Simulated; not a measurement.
# CH7BSi2: inputs that go wrong

3 inputs were typed for CH7BSi2. Each is run as it stands; the log then has to tell whether the result can be used.

Computed with an electronic-structure code, Gaussian basis. Level: the settings change from run to run.

## Step 1: The geometry

An earlier PBE0-D4 in a triple-zeta def2 set relaxation fixed the geometry.

SMILES `[SiH3][SiH]1BC1`, 11 atoms, charge 0, spin multiplicity 1.

Atoms are counted from 1 here; the program's logs count them from 0.

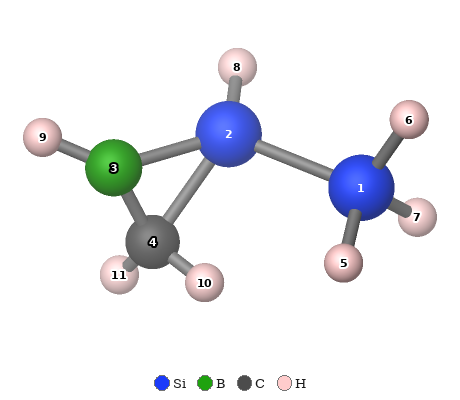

The geometry (silicon blue, boron green, carbon dark grey, hydrogen pink); atoms are numbered from 1 in the order of the file.

## Step 2: Try 1

The input, in.yaml:

```yaml
crystal:
  periodic: [false, false, false]
  atoms:
    - {symbol: Si, position_ang: [-1.240518, 1.431664, -0.121180]}
    - {symbol: Si, position_ang: [0.301320, 0.053908, 0.899201]}
    - {symbol: B, position_ang: [1.855480, -0.743729, 0.059620]}
    - {symbol: C, position_ang: [0.584675, -1.349478, -0.556377]}
    - {symbol: H, position_ang: [-0.970087, 1.595581, -1.513286]}
    - {symbol: H, position_ang: [-1.145107, 2.774599, 0.440305]}
    - {symbol: H, position_ang: [-2.663520, 0.960587, 0.081687]}
    - {symbol: H, position_ang: [-0.059989, -0.314439, 2.264533]}
    - {symbol: H, position_ang: [2.943368, -1.186041, 0.394026]}
    - {symbol: H, position_ang: [-0.022474, -0.825389, -1.337604]}
    - {symbol: H, position_ang: [0.464987, -2.472032, -0.618010]}
basis:
  gaussian: {orbitals: cc-pVDZ}
magnetization: {spin_polarized: true, initial_magnetization: 2}
hamiltonian: {xc: {name: wB97X-D}}
```

Run with:

```console
$ dft run in.yaml --threads 2 --pin off --events-out ev --progress --plain --max-ram 4352MiB
```

Standard output:

```text
Error: YAML parse error: error: line 18 column 19: hamiltonian.xc: no functional is named "wB97X-D"; the names, which are not case-sensitive, are SVWN5, SPW92, PBE, PBE0, PBEsol, revPBE, revPBE0, RPBE, rPW86-PBE, HSE06, wPBEh, LC-wPBE, HISS, HF, BLYP, B3LYP, B3LYP5, BHLYP, CAM-B3LYP, r2SCAN, r2SCANh, r2SCAN0, r2SCAN50, B97, wB97, wB97X, wB97X-V, B97M-V, wB97M-V, B2PLYP, B2GP-PLYP, PBE0-DH, PBE-QIDH
  --> <input>:18:19
   |
16 |   gaussian: {orbitals: cc-pVDZ}
17 | magnetization: {spin_polarized: true, initial_magnetization: 2}
18 | hamiltonian: {xc: {name: wB97X-D}}
   |                   ^ hamiltonian.xc: no functional is named "wB97X-D"; the names, which are not case-sensitive, are SVWN5, SPW92, PBE, PBE0, PBEsol, revPBE, revPBE0, RPBE, rPW86-PBE, HSE06, wPBEh, LC-wPBE, HISS, HF, BLYP, B3LYP, B3LYP5, BHLYP, CAM-B3LYP, r2SCAN, r2SCANh, r2SCAN0, r2SCAN50, B97, wB97, wB97X, wB97X-V, B97M-V, wB97M-V, B2PLYP, B2GP-PLYP, PBE0-DH, PBE-QIDH
```

It took 0.05 s on 2 threads of Arm Neoverse V2, shared host.

**Diagnosis.** Refused before any calculation. The method's name isn't one that the program takes here. It also asks for charge 0 and multiplicity 3, another species or state than the molecule above. Its coordinates are also moved off the relaxed structure. Cure: name a functional that the program knows, and set charge and spin to those of the species named.

## Step 3: Try 2

The input, in.yaml:

```yaml
crystal:
  periodic: [false, false, false]
  atoms:
    - {symbol: Si, position_ang: [-2.777298, 3.230649, -0.226799]}
    - {symbol: Si, position_ang: [0.644210, 0.088453, 1.894705]}
    - {symbol: B, position_ang: [4.041910, -1.665857, 0.121501]}
    - {symbol: C, position_ang: [1.388803, -3.025007, -1.239171]}
    - {symbol: H, position_ang: [-2.116666, 3.431771, -3.426061]}
    - {symbol: H, position_ang: [-2.571865, 6.210273, 1.108026]}
    - {symbol: H, position_ang: [-5.835331, 2.130290, 0.161870]}
    - {symbol: H, position_ang: [-0.047789, -0.681022, 5.007304]}
    - {symbol: H, position_ang: [6.370155, -2.603808, 0.844658]}
    - {symbol: H, position_ang: [-0.038301, -1.847632, -2.769637]}
    - {symbol: H, position_ang: [1.086274, -5.393508, -1.431072]}
basis:
  gaussian: {orbitals: def2-TZVP}
magnetization: {spin_polarized: true, initial_magnetization: 0}
hamiltonian: {xc: {name: B97M-V}}
scf: {lower_state_search: full}
output: {forces: true}
```

The command is unchanged.

Standard output:

```text
Functional definition: B97M-V
  name "B97M-V"
  cite "Mardirossian & Head-Gordon, J. Chem. Phys. 142, 074111 (2015) doi:10.1063/1.4907719"
  cite "Becke, J. Chem. Phys. 107, 8554 (1997) doi:10.1063/1.475007"
  cite "Vydrov & Van Voorhis, J. Chem. Phys. 133, 244103 (2010) doi:10.1063/1.3521275"
  # Of w^i u^j: cxij and so on, Table III.
  parameter cx00 = 1.000
  parameter cx01 = 1.308
  parameter cx02 = 1.901
  parameter cx10 = 0.416
  parameter cx11 = 3.070
  parameter css00 = 1.000
  parameter css02 = -1.855
  parameter css10 = -5.668
  parameter css32 = -20.497
  parameter css42 = -20.364
  parameter cos00 = 1.000
  parameter cos01 = 1.573
  parameter cos03 = -6.298
  parameter cos10 = 2.535
  parameter cos32 = -6.427
  parameter b = 6.0
  parameter c = 0.01
  gx(w, u) = cx00 + cx01*u + cx02*u^2 + (cx10 + cx11*u)*w
  gss(w, u) = css00 + css02*u^2 + css10*w + (css32*w^3 + css42*w^4)*u^2
  gos(w, u) = cos00 + cos01*u + cos03*u^3 + cos10*w + cos32*w^3*u^2
  exchange = spin_sum(e_x_unif_s*gx(b97_w, b97_u_x))
  correlation = spin_sum(e_c_pw_mod_same_spin*gss(b97_w, b97_u_same))
      + integral(e_c_pw_mod_opposite_spin*gos(b97_w_opposite, b97_u_opposite)) + vv10(b, c)
1161 factors; their error is unknown
mean field evaluation 1: about -17512.0552 eV, gradient 3.5e1 eV
mean field evaluation 2: about -17269.9278 eV, gradient 1.3e2 eV
mean field evaluation 4: about -17306.8939 eV, gradient 1.3e2 eV
mean field evaluation 8: about -17536.7385 eV, gradient 1.1e1 eV
mean field evaluation 16: about -17540.2768 eV, gradient 1.4e-3 eV
mean field evaluation 32: about -17542.8231 eV, gradient 4.2e0 eV
mean field evaluation 64: about -17542.8860 eV, gradient 4.2e-3 eV
Error: SIGTERM received: run cancelled behind 67 evaluations of the mean field
```

Wall time 91 s (2 threads of Arm Neoverse V2, shared host).

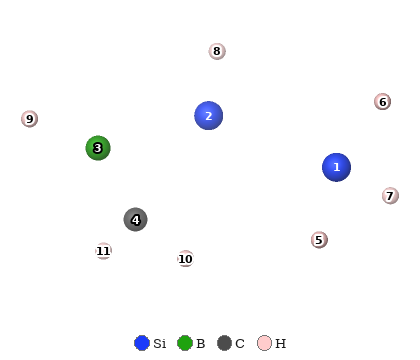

The geometry of this input.

What is wrong: The run hit its time limit. The geometry is stretched to more than twice its size. The shortest distance is 2.40 Å (C4–H11), against 1.09 Å in the relaxed molecule. Cure: use the relaxed coordinates.

## Step 4: Try 3

The input, in.yaml:

```yaml
crystal:
  periodic: [false, false, false]
  atoms:
    - {symbol: Si, position_ang: [-1.262408, 1.468477, -0.103091]}
    - {symbol: Si, position_ang: [0.292823, 0.040206, 0.861229]}
    - {symbol: B, position_ang: [1.837232, -0.757208, 0.055228]}
    - {symbol: C, position_ang: [0.631274, -1.375003, -0.563260]}
    - {symbol: H, position_ang: [-0.962121, 1.559896, -1.557301]}
    - {symbol: H, position_ang: [-1.169030, 2.822851, 0.503648]}
    - {symbol: H, position_ang: [-2.652423, 0.968313, 0.073577]}
    - {symbol: H, position_ang: [-0.021722, -0.309556, 2.276047]}
    - {symbol: H, position_ang: [2.895525, -1.183549, 0.383935]}
    - {symbol: H, position_ang: [-0.017409, -0.839833, -1.258926]}
    - {symbol: H, position_ang: [0.493761, -2.451594, -0.650487]}
basis:
  gaussian: {orbitals: def2-SVPD}
magnetization: {spin_polarized: true, initial_magnetization: 1}
hamiltonian: {xc: {name: wB97X-V}}
output: {forces: true}
```

Launched as before.

Standard output:

```text
Error: a molecule whose nuclei and cores have a total charge of 46 cannot have a net charge of 0 together with 1 unpaired electrons
```

Wall time 0.05 s (2 threads of Arm Neoverse V2, shared host).

**Diagnosis.** The program refused the input. The number of unpaired electrons doesn't fit the electron count. To mend it, make charge and initial_magnetization agree: an even electron count takes an even number of unpaired electrons.

## Step 5: Summary

```
try              level    ended                                                            cause    time
  1    wB97X-D/cc-pVDZ  refused          the method's name isn't one that the program takes here  0.05 s
  2   B97M-V/def2-TZVP  timeout            the geometry is stretched to more than twice its size    91 s
  3  wB97X-V/def2-SVPD  refused  the number of unpaired electrons doesn't fit the electron count  0.05 s
```

2 refused, 1 timeout. A refusal costs next to no computing time.
